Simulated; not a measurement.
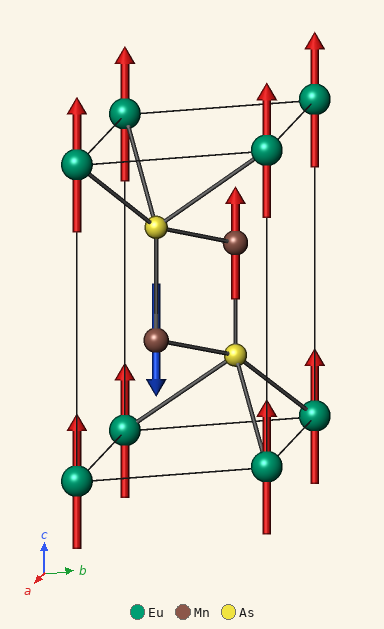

The figure gives a ball-and-stick picture of the atoms, viewed slightly off an axis. One simulation cell is framed, with atoms on its boundary repeated. Arrows are the site magnetic moments above 0.25 μB (those induced on non-metal atoms are left out); longer means larger, and red and blue are up and down (without spin-orbit coupling the axis itself is arbitrary).

This is the state reached for EuMn₂As₂. The calculation used DFT r2SCAN, scalar-relativistic, plane waves, PAW, with wavefunction cutoff 500 eV, k-points on an 8×8×4 grid, Gaussian smearing of 0.05 eV, collinear spins.

**What is the magnetic arrangement?**

Ferrimagnetic (within this cell). Site moments: 1 Eu +6.8 μB, 1 Mn +4.0 μB and 1 Mn −4.0 μB. The net spin moment of the whole cell is 7.0 μB.

Provenance: a structure as deposited in the Crystallography Open Database. It was relaxed at fixed volume with the program, DFT r2SCAN, scalar-relativistic, plane waves, PAW.

Run time: a run of the r2SCAN fixed-volume relaxation behind this (5 atoms in its input) took 2.1 min on 4 threads of Arm Neoverse V2, with a peak memory of 0.99 GiB. The host was shared, and the program was a development build.
